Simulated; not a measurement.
# How many bands does the GW gap of ZrSe2 (P-3m1) need?

How do accuracy and time trade against each other in G0W0 on ZrSe2 (P-3m1)?

Method: G0W0 on PBE, plane waves, PAW; PAW set soft_1.

### 1. Set-up

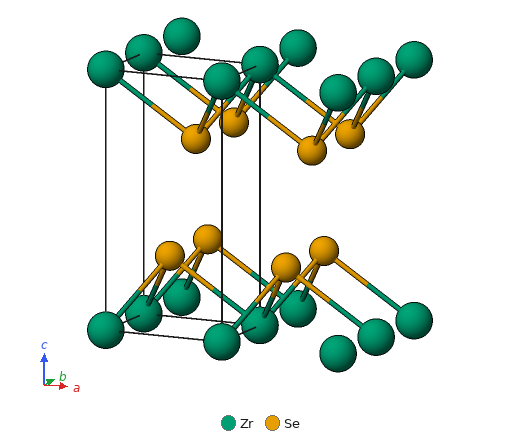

The cell as given, slightly off an axis (zirconium teal, selenium orange). 2×2×1 cells are drawn. Bonds to atoms that aren't drawn are left out. Some periodic images of atoms are drawn too.

Geometry: measured lattice cell, ions relaxed with PBE; the structure entry is the Materials Project's. The runs that relaxed it are not among those shown.

### 2. 79 empty bands, screening to 60 eV

G0W0 replaces the xc potential by the self-energy, built once from these orbitals. Only a window of levels is corrected, while the sums run over the empty bands that the input names. This step takes PAW set soft_1 files.

Input file input.yaml:

```yaml
crystal:
  lattice:
    - [3.766, 0.0, 0.0]
    - [-1.883, 3.261452, 0.0]
    - [0.0, 0.0, 6.15]
  atoms:
    - { symbol: Zr, position: [0.0, 0.0, 0.0] }
    - { symbol: Se, position: [0.6666666667, 0.3333333333, 0.7419461872] }
    - { symbol: Se, position: [0.3333333333, 0.6666666667, 0.2580538128] }
kpoints:
  mp_grid: { grid: [6, 6, 4] }
hamiltonian:
  xc: pbe
  pseudopotentials: { kind: paw, paw: { folder: soft_1 } }
scf:
  occupations: { method: fixed }
gw:
  n_empty_bands: 79
  ecut_chi: 60
  qp_bands: [v2, c2]
  qp_kpoints: band_edges
  screening: { model: contour_deformation }
```

The run is started by

```console
$ dft run input.yaml --threads 3 --pin off --max-ram 92160MiB --backend cuda --events-out ev --progress --plain --runs-dir out --devices 1 --max-vram 13GiB
```

Numbers of over 12 decimals in the logs are rounded to 6 here.

Log:

```text
GPUs: using 1 of 1 available (devices: 1).
Engine: dft, x86_64-unknown-linux-gnu
Pseudopotentials: kind: paw
Pseudopotential: Zr, paw, valence charge 12, recommended cutoff 420 eV (normal), soft_1/Zr.paw
Pseudopotential: Se, paw, valence charge 16, recommended cutoff 420 eV (normal), soft_1/Se.paw
Functional definition: PBE
  parameter kappa = 0.804
  parameter beta = 0.066725
  exchange = pbe_x(kappa = kappa, mu = beta*pi^2/3)
  correlation = pbe_c(beta = beta)
device memory: the entry about to start is reckoned to put 0.8 GiB on a device that reports 30.6 GiB free (of which the cap on the GPU budget leaves the run 13.0 GiB)
GPU FFT provider: cuFFT
GPU libraries: cuBLAS 13.8.2, cuFFT 12.4.0, cuSOLVER 12.3.4
Crystal: 3 atoms, lattice volume = 75.538 Å³
Basis set: ecut = 420 eV, 1473 PW (Γ)
Bands: 27, of which v1, the nominal top of the filled ones, is band 22 counted from 1 (21 counted from 0)
Symmetry: 12 space group operations
Space group: P-3m1 (ITA 164), of the structure as read, at distance tolerance 4.2e-5 Å
k-points: 24 of 144
Non-local potential: Zr, projectors of the file, l = 0: 3, l = 1: 2, l = 2: 2, l = 3: 1
Non-local potential: Se, projectors of the file, l = 0: 2, l = 1: 2, l = 2: 3, l = 3: 1
PAW form: soft (Blöchl's): semilocal exchange-correlation on the pseudo side does not see the compensation charge
PAW one-centre angular grid: Zr, 590 points (default); XC on 64 Gauss nodes
PAW one-centre angular grid: Se, 590 points (default); XC on 64 Gauss nodes
Initial density: superposition of atomic densities (chi_scale 0.1, normalization cell, long waves kept (reshape's long-wave potential 0.07 eV rms))
Initial wavefunctions: pseudopotential atomic-orbital guess
GPU buffer pool allocated for 32805 grid points (all kernels)
GPU transforms: local potential and band sums: pruned to the plane-wave sphere, on 25×25×45
Functional: x = pbe(κ = 0.804, μ = 0.219515), c = pbe(β = 0.066725)
SCF iter   1: F=—  HF=-15129.163883 eV  |F-HF|=—  |Δ(HF+E_count)|=         —  Δρ=8.51e-2  dr2=2.20e1  ethr=3.10e-3  ⟨swp⟩=4.5  Hψ=2233  notcnv=0  defer=55
preconditioner: auto → Resta (q_TF=auto, 2.493 Å⁻¹)  ε∞=7.1  [insulator: Δε(μ)=0.000 eV  Ē_g=6.896 eV  n_scr=22 (ndim 8)  ℏωp=17.1 eV  f_vac=0.019  ε∞_Penn≈7.1]
SCF iter   2: F=—  HF=-15126.386191 eV  |F-HF|=—  |Δ(HF+E_count)|=    2.78e0  Δρ=3.13e-2  dr2=9.68e-1  ethr=3.10e-3  ⟨swp⟩=3.1  Hψ=1525  notcnv=0  defer=63
SCF iter   3: F=—  HF=-15126.141412 eV  |F-HF|=—  |Δ(HF+E_count)|=   2.45e-1  Δρ=1.77e-2  dr2=3.44e-1  ethr=2.20e-3  ⟨swp⟩=2.5  Hψ=1147  notcnv=0  defer=66
SCF iter   4: F=—  HF=-15126.066436 eV  |F-HF|=—  |Δ(HF+E_count)|=   7.50e-2  Δρ=3.74e-3  dr2=3.11e-2  ethr=7.83e-4  ⟨swp⟩=2.0  Hψ=868  notcnv=0  defer=61
SCF iter   5: F=—  HF=-15126.059504 eV  |F-HF|=—  |Δ(HF+E_count)|=   6.93e-3  Δρ=2.24e-3  dr2=8.60e-3  ethr=7.07e-5  ⟨swp⟩=2.0  Hψ=1179  notcnv=0  defer=69
SCF iter   6: F=—  HF=-15126.060372 eV  |F-HF|=—  |Δ(HF+E_count)|=   8.68e-4  Δρ=7.39e-4  dr2=6.43e-4  ethr=1.95e-5  ⟨swp⟩=2.1  Hψ=822  notcnv=0  defer=70
SCF iter   7: F=—  HF=-15126.060692 eV  |F-HF|=—  |Δ(HF+E_count)|=   3.20e-4  Δρ=1.50e-4  dr2=3.85e-5  ethr=1.46e-6  ⟨swp⟩=2.0  Hψ=867  notcnv=0  defer=68
SCF iter   8: F=—  HF=-15126.060729 eV  |F-HF|=—  |Δ(HF+E_count)|=   3.74e-5  Δρ=5.87e-5  dr2=4.02e-6  ethr=8.75e-8  ⟨swp⟩=2.0  Hψ=831  notcnv=0  defer=26
SCF iter   9: F=—  HF=-15126.060734 eV  |F-HF|=—  |Δ(HF+E_count)|=   4.95e-6  Δρ=1.73e-5  dr2=2.48e-7  ethr=9.14e-9  ⟨swp⟩=2.0  Hψ=815  notcnv=0  defer=30
SCF iter  10: F=-15126.060735 eV  HF=-15126.060735 eV  |F-HF|=8.86e-9  |Δ(HF+E_count)|=   2.20e-7  Δρ=6.16e-6  dr2=5.11e-8  ethr=2.27e-10  ⟨swp⟩=9.4  Hψ=2122  notcnv=0
SCF 1 converged in 10 iterations: F = -15126.060735 eV  dr2 = 5.11e-8
  greatest PAW one-centre occupation: 1.000 electrons in one spin orbital (limit 2), on the Se atom at site 2 (counted from 0), in its partial waves of l = 2
device memory: the entry about to start is reckoned to put 0.9 GiB (of the 1.0 GiB reckoned in all, the device holds 0.1 GiB already) on a device that reports 30.4 GiB free (of which the cap on the GPU budget leaves the run 12.9 GiB)
NSCF: frozen V_eff on 24 k-points, pencils in batches of 32, up to order 108
the band table was solved once the SCF had ended and its energy, with any forces and stress, was formed, with the checks that follow a solve (2828 applications of the Hamiltonian). They found nothing against the state; the energy, forces and stress were not computed again (output.eigenvalues in the input reference)
device memory: the entry about to start is reckoned to put 2.4 GiB on a device that reports 30.5 GiB free (of which the cap on the GPU budget leaves the run 13.0 GiB)
NSCF: frozen V_eff on 24 k-points
G₀W₀ screening: q 1/24
[... further progress lines ...]
SCF converged after 10 iterations
Free energy (F): -15126.060735 eV
Harris-Foulkes:  -15126.060735 eV  (|F-HF|=8.86e-9)
Internal energy: -15126.060735 eV  (E = F + TS)
E sigma→0 (E₀):  -15126.060735 eV
Fermi energy:    8.837168 eV
--- Per-component energies (eV) ---
  E_band       = -895.052008
  E_kinetic    = 537.580086
  E_local      = -6182.488055  (includes V_loc(G=0)·N_el)
  E_nonlocal   = -636.144563
  E_hartree    = 3110.334813
  E_xc         = -326.082681
  E_vxc        = -365.027908  (∫ρ·V_xc dr)
  E_paw        = -7223.317812  (= ΣΔE_a)
  E_vpaw       = -469.640781  (= ΣTr[D̂ρ^β])
  E_aug_tail   = -0.000795  (compensation charges beyond the density's cutoff)
  E_ewald      = -4405.941730
  E_smearing   = -0.000000  (= −TS)
  E_closure    = 0.000000  (closes the sum)
  Σ components = -15126.060735   (vs F -15126.060735, Δ=0.00e0)
--- Band table (eV; the first three rows and the last of 24) ---
  k-point 0: bands = [... 18 lower, 6.1827, 8.8047, 8.8047, 8.8372, 9.8656, 9.8656, 10.2250, 12.9710, ... 1 higher]
  k-point 1: bands = [... 18 lower, 6.2120, 7.7274, 8.6989, 8.6989, 9.8502, 9.8502, 10.5619, 13.1924, ... 1 higher]
  k-point 2: bands = [... 18 lower, 6.2429, 6.5615, 8.5971, 8.5971, 9.8341, 9.8341, 10.6772, 13.4271, ... 1 higher]
  k-point 23: bands = [... 18 lower, 5.4612, 6.3041, 6.7447, 6.7447, 10.6513, 10.9213, 10.9213, 13.7282, ... 1 higher]
--- G₀W₀: contour deformation, 8 samples at zero and on the imaginary axis and 1 off it, 144 q-points, 79 empty bands' worth ---
  eigenvalues of the whole cell's RPA ε∞ on this k-mesh (on a slab, of 1 + 4πα/V) = 8.1964, 23.3847, 23.3847; static W/v taken at q = 0 is 0.049689
  bands read: the sum over 101 bands ends inside a degenerate multiplet in 1 slot, whose members it reads at an even weight; the widest, k=2: bands 101 to 102 (counted from 1) at 1/2 each
  gw.qp_kpoints: band_edges: 16 of 24 stored k-points solved, in 1 pass; an edge of the gap read off the rows below is read off those points alone
    valence top: of the k-points left out ik 14 came nearest to being solved in a further pass, in band 22 (counted from 1, as in the quasiparticle table): it holds the edge there only if its correction is more favourable than any solved in that band by at least 0.824 eV; those differ by 0.150 eV
    conduction bottom: of the k-points left out ik 5 came nearest to being solved in a further pass, in band 23 (counted from 1, as in the quasiparticle table): it holds the edge there only if its correction is more favourable than any solved in that band by at least 0.765 eV; those differ by 0.154 eV
    ik  band        ε_KS         Σx   Σc(E_QP)       V_xc       Z   E_QP_lin       E_QP  E_QP is
     0    21      8.8047   -17.5091     1.6926   -15.7767  0.7458     8.7649     8.7649  root
     0    22      8.8372   -17.4263     1.7469   -15.6339  0.7435     8.7916     8.7917  root
     0    23      9.8656   -10.5772    -4.7444   -15.9743  0.7214    10.5363    10.5183  root
     0    24      9.8656   -10.5772    -4.7444   -15.9743  0.7214    10.5363    10.5183  root
     1    21      8.6989   -17.4485     1.7348   -15.6628  0.7447     8.6479     8.6480  root
     1    22      8.6989   -17.4485     1.7348   -15.6628  0.7447     8.6479     8.6480  root
     1    23      9.8502   -10.5432    -4.7352   -15.9272  0.7220    10.5167    10.4989  root
     1    24      9.8502   -10.5432    -4.7352   -15.9272  0.7220    10.5167    10.4989  root
     2    21      8.5971   -17.4027     1.7830   -15.5568  0.7423     8.5340     8.5342  root
     2    22      8.5971   -17.4027     1.7830   -15.5568  0.7423     8.5340     8.5342  root
     2    23      9.8341   -10.5077    -4.7257   -15.8786  0.7226    10.4965    10.4792  root
     2    24      9.8341   -10.5077    -4.7257   -15.8786  0.7226    10.4965    10.4792  root
     3    21      8.0793   -16.8456     1.5209   -15.2924  0.7347     8.0470     8.0471  root
     3    22      8.5889   -17.4092     1.8391   -15.5180  0.7387     8.5368     8.5369  root
     3    23      9.7930   -10.3455    -4.4914   -15.4201  0.7242    10.3895    10.3761  root
     3    24     10.5836   -11.0175    -4.7746   -16.4069  0.7067    11.2158    11.1985  root
     4    21      8.1517   -16.8091     1.4365   -15.3514  0.7361     8.1304     8.1304  root
     4    22      8.2334   -17.0356     1.8097   -15.1521  0.7339     8.1594     8.1596  root
     4    23      9.7820   -10.3839    -4.4781   -15.4448  0.7246    10.3779    10.3648  root
     4    24     10.6117   -11.1508    -4.7007   -16.4602  0.7068    11.2376    11.2204  root
     6    21      7.9158   -16.7969     1.6508   -15.0846  0.7312     7.8542     7.8543  root
     6    22      7.9767   -16.8197     1.8754   -14.8523  0.7279     7.8844     7.8847  root
     6    23      9.8061   -10.3804    -4.4570   -15.4200  0.7259    10.4020    10.3886  root
     6    24     10.5800   -10.9960    -4.8341   -16.4533  0.7059    11.2212    11.2032  root
[...]
20    21      6.5635   -17.5311     2.6026   -14.8244  0.6964     6.4590     6.4594  root
    20    22      7.0886   -17.1666     2.4666   -14.5273  0.7103     6.9147     6.9159  root
    20    23     10.1313   -10.7763    -4.3285   -15.6459  0.7167    10.6849    10.6725  root
    20    24     10.9568   -10.3682    -5.2559   -16.2639  0.7006    11.6150    11.5967  root
    23    21      6.7447   -17.8330     2.4807   -15.3171  0.7005     6.7094     6.7095  root
    23    22      6.7447   -17.8330     2.4807   -15.3171  0.7005     6.7094     6.7095  root
    23    23     10.6513   -10.1284    -5.4355   -16.2092  0.7023    11.3180    11.2966  root
    23    24     10.9213   -10.1288    -5.1900   -15.9232  0.7000    11.5417    11.5257  root
```

It took 22 s on 1 × NVIDIA H100 80GB HBM3 (shared by 6 runs) with 3 threads of AMD EPYC 7R13 (Zen 3), shared host; peak memory 1.1 GiB; 30 s of CPU time.

Numbers from this step:

```
bands summed                                 : 101
RPA ε∞ on this mesh (eigenvalues)            : 8.196, 23.38, 23.38
plane waves in the screening matrix          : 85
q-points in the mesh                         : 144
G0W0 gap on the mesh                         : 0.7442 eV
k of the valence top                         : 0, 0, 0
k of the conduction bottom                   : 0, -0.5, -0.5
starting gap on the mesh                     : 0.1989 eV
Z at the valence top                         : 0.7435
Z at the conduction bottom                   : 0.7373
least direct G0W0 gap on the computed points : 1.727 eV
```

The gap on the mesh goes from 0.20 eV to 0.74 eV, a correction of +0.55 eV. Between the two edge states, bare exchange in place of the xc potential would open the gap by 6.30 eV, and correlation takes back 5.76 eV.

### 3. 225 empty bands, screening to 120 eV

Another rung: the empty bands reach about as high as the screening cutoff, so the two stay in balance.

Edit input.yaml of step 2 so:

```diff
@@ -17,4 +17,4 @@
 gw:
-  n_empty_bands: 79
-  ecut_chi: 60
+  n_empty_bands: 225
+  ecut_chi: 120
   qp_bands: [v2, c2]
```

Log:

```text
GPUs: using 1 of 1 available (devices: 1).
[...]
GPU FFT provider: cuFFT
GPU libraries: cuBLAS 13.8.2, cuFFT 12.4.0, cuSOLVER 12.3.4
Crystal: 3 atoms, lattice volume = 75.538 Å³
Basis set: ecut = 420 eV, 1473 PW (Γ)
Bands: 27, of which v1, the nominal top of the filled ones, is band 22 counted from 1 (21 counted from 0)
Symmetry: 12 space group operations
[...]
k-points: 24 of 144
[...]
GPU buffer pool allocated for 32805 grid points (all kernels)
[...]
SCF iter   1: F=—  HF=-15129.163883 eV  |F-HF|=—  |Δ(HF+E_count)|=         —  Δρ=8.51e-2  dr2=2.20e1  ethr=3.10e-3  ⟨swp⟩=4.5  Hψ=2233  notcnv=0  defer=55
[...]
SCF iter  10: F=-15126.060735 eV  HF=-15126.060735 eV  |F-HF|=8.86e-9  |Δ(HF+E_count)|=   2.20e-7  Δρ=6.16e-6  dr2=5.11e-8  ethr=2.27e-10  ⟨swp⟩=9.4  Hψ=2122  notcnv=0
SCF 1 converged in 10 iterations: F = -15126.060735 eV  dr2 = 5.11e-8
[...]
NSCF: frozen V_eff on 24 k-points, pencils in batches of 32, up to order 108
[...]
NSCF: frozen V_eff on 24 k-points
G₀W₀ screening: q 1/24
[... further progress lines ...]
SCF converged after 10 iterations
Free energy (F): -15126.060735 eV
[...]
Internal energy: -15126.060735 eV  (E = F + TS)
E sigma→0 (E₀):  -15126.060735 eV
Fermi energy:    8.837168 eV
[...]
--- Band table (eV; the first three rows and the last of 24) ---
  k-point 0: bands = [... 18 lower, 6.1827, 8.8047, 8.8047, 8.8372, 9.8656, 9.8656, 10.2250, 12.9710, ... 1 higher]
  k-point 1: bands = [... 18 lower, 6.2120, 7.7274, 8.6989, 8.6989, 9.8502, 9.8502, 10.5619, 13.1924, ... 1 higher]
  k-point 2: bands = [... 18 lower, 6.2429, 6.5615, 8.5971, 8.5971, 9.8341, 9.8341, 10.6772, 13.4271, ... 1 higher]
  k-point 23: bands = [... 18 lower, 5.4612, 6.3041, 6.7447, 6.7447, 10.6513, 10.9213, 10.9213, 13.7282, ... 1 higher]
[...]
0    21      8.8047   -17.5091     1.2902   -15.7767  0.7412     8.3572     8.3625  root
     0    22      8.8372   -17.4263     1.3488   -15.6339  0.7386     8.3882     8.3935  root
     0    23      9.8656   -10.5772    -5.0219   -15.9743  0.7166    10.2461    10.2408  root
     0    24      9.8656   -10.5772    -5.0219   -15.9743  0.7166    10.2461    10.2408  root
     1    21      8.6989   -17.4485     1.3392   -15.6628  0.7398     8.2464     8.2523  root
     1    22      8.6989   -17.4485     1.3392   -15.6628  0.7398     8.2464     8.2523  root
     1    23      9.8502   -10.5432    -5.0118   -15.9272  0.7172    10.2275    10.2223  root
     1    24      9.8502   -10.5432    -5.0118   -15.9272  0.7172    10.2275    10.2223  root
[...]
23    21      6.7447   -17.8330     2.1512   -15.3171  0.6965     6.3753     6.3800  root
    23    22      6.7447   -17.8330     2.1512   -15.3171  0.6965     6.3753     6.3800  root
    23    23     10.6513   -10.1284    -5.7108   -16.2092  0.6977    11.0277    11.0213  root
    23    24     10.9213   -10.1288    -5.4767   -15.9232  0.6942    11.2434    11.2390  root
```

Elapsed: 36 s, on 1 × NVIDIA H100 80GB HBM3 (shared by 6 runs) with 3 threads; peak memory 1.4 GiB; 59 s of CPU time.

This step gave:

- bands summed: 247
- RPA ε∞ on this mesh (eigenvalues): 8.177, 23.31, 23.31
- plane waves in the screening matrix: 233
- q-points in the mesh: 144
- G0W0 gap on the mesh: 0.8888 eV
- k of the valence top: 0, 0, 0
- k of the conduction bottom: 0, -0.5, -0.5
- starting gap on the mesh: 0.1989 eV
- Z at the valence top: 0.7386
- Z at the conduction bottom: 0.7337
- least direct G0W0 gap on the computed points: 1.847 eV

Against the run with 6×6×4 mesh, 79 empty bands, screening to 60 eV, PAW set soft_1 files, the gap moves by +0.14 eV.

### 4. 485 empty bands, screening to 200 eV

Edit input.yaml of step 3 so:

```diff
@@ -17,4 +17,4 @@
 gw:
-  n_empty_bands: 225
-  ecut_chi: 120
+  n_empty_bands: 485
+  ecut_chi: 200.0
   qp_bands: [v2, c2]
```

Log:

```text
GPUs: using 1 of 1 available (devices: 1).
[...]
GPU FFT provider: cuFFT
GPU libraries: cuBLAS 13.8.2, cuFFT 12.4.0, cuSOLVER 12.3.4
Crystal: 3 atoms, lattice volume = 75.538 Å³
Basis set: ecut = 420 eV, 1473 PW (Γ)
Bands: 27, of which v1, the nominal top of the filled ones, is band 22 counted from 1 (21 counted from 0)
Symmetry: 12 space group operations
[...]
k-points: 24 of 144
[...]
1    24      9.8502   -10.5432    -5.1386   -15.9272  0.7153    10.0976    10.0955  root
[...]
23    21      6.7447   -17.8330     2.0069   -15.3171  0.6961     6.2257     6.2357  root
    23    22      6.7447   -17.8330     2.0069   -15.3171  0.6961     6.2257     6.2357  root
    23    23     10.6513   -10.1284    -5.8380   -16.2092  0.6966    10.8968    10.8942  root
    23    24     10.9213   -10.1288    -5.6092   -15.9232  0.6920    11.1078    11.1065  root
[key lines of the parts left out:]
SCF converged after 10 iterations
Free energy (F): -15126.060735 eV
Fermi energy:    8.837168 eV
```

Elapsed: 65 s, on 1 × NVIDIA H100 80GB HBM3 (shared by 6 runs) with 3 threads; peak memory 2.4 GiB.

Numbers from this step:

```
bands summed                                 : 507
RPA ε∞ on this mesh (eigenvalues)            : 8.175, 23.29, 23.29
plane waves in the screening matrix          : 525
G0W0 gap on the mesh                         : 0.9461 eV
k of the valence top                         : 0, 0, 0
k of the conduction bottom                   : 0, -0.5, -0.5
starting gap on the mesh                     : 0.1989 eV
least direct G0W0 gap on the computed points : 1.891 eV
```

Against the run with 6×6×4 mesh, 225 empty bands, screening to 120 eV, PAW set soft_1 files, the gap moves by +0.06 eV.

### 5. Changing the k mesh: 6×6×2 mesh, 225 empty bands, screening to 120 eV, PAW set soft_1 files

Only the mesh changes. It samples the long-range screening, which converges on its own terms. Bands and cutoff differ from the step before, so it is read against an earlier run that matches them.

Edit input.yaml of step 4 so:

```diff
@@ -10,3 +10,3 @@
 kpoints:
-  mp_grid: { grid: [6, 6, 4] }
+  mp_grid: { grid: [6, 6, 2] }
 hamiltonian:
@@ -17,4 +17,4 @@
 gw:
-  n_empty_bands: 485
-  ecut_chi: 200.0
+  n_empty_bands: 225
+  ecut_chi: 120
   qp_bands: [v2, c2]
```

Log:

```text
GPUs: using 1 of 1 available (devices: 1).
[...]
GPU FFT provider: cuFFT
GPU libraries: cuBLAS 13.8.2, cuFFT 12.4.0, cuSOLVER 12.3.4
Crystal: 3 atoms, lattice volume = 75.538 Å³
Basis set: ecut = 420 eV, 1473 PW (Γ)
Bands: 27, of which v1, the nominal top of the filled ones, is band 22 counted from 1 (21 counted from 0)
Symmetry: 12 space group operations
[...]
k-points: 14 of 72
[...]
1    24      9.8313   -10.5390    -4.9773   -15.8803  0.7167    10.2002    10.1952  root
[...]
13    21      6.7472   -17.8885     2.2073   -15.3183  0.6967     6.3786     6.3844  root
    13    22      6.7472   -17.8885     2.2073   -15.3183  0.6967     6.3786     6.3844  root
    13    23     10.6486   -10.1337    -5.7081   -16.2089  0.6976    11.0221    11.0157  root
    13    24     10.9204   -10.0889    -5.5233   -15.9258  0.6923    11.2380    11.2340  root
[key lines of the parts left out:]
SCF converged after 10 iterations
Free energy (F): -15126.050232 eV
Fermi energy:    8.841525 eV
```

It took 22 s on 1 × NVIDIA H100 80GB HBM3 (shared by 6 runs) with 3 threads; peak memory 1.3 GiB.

This step gave:

```yaml
bands_summed: 247
rpa_eps_infinity_on_this_mesh_eigenvalues: 9.190, 23.77, 23.77
plane_waves_in_the_screening_matrix: 233
g0w0_gap_on_the_mesh: 0.8805 eV
k_of_the_valence_top: 0, 0, 0
k_of_the_conduction_bottom: 0, -0.5, -0.5
starting_gap_on_the_mesh: 0.1932 eV
least_direct_g0w0_gap_on_the_computed_points: 1.835 eV
```

Against the run with 6×6×4 mesh, 225 empty bands, screening to 120 eV, PAW set soft_1 files, the gap moves by −0.008 eV.

(Continued in part 2 of 2.)

[Paths, hosts, dates, memory and timing lines, banners, echoed tables and standing remarks are left out of the program output.]

[Logs are printed without paths, hosts, clocks, repeated set-up lines and the standing remarks that a program may print on its own settings, such as how far it seeks lower states.]

[Runs of the session that timed out or met a known fault of the program may be left out.]

[Cells called generated may have been cut or substituted from an entry of the Crystallography Open Database or the Materials Project.]

[Hosts, paths, dates, database ids (printed as entryN), source tags and the programs' standing remarks are cut or masked in the printed files.]
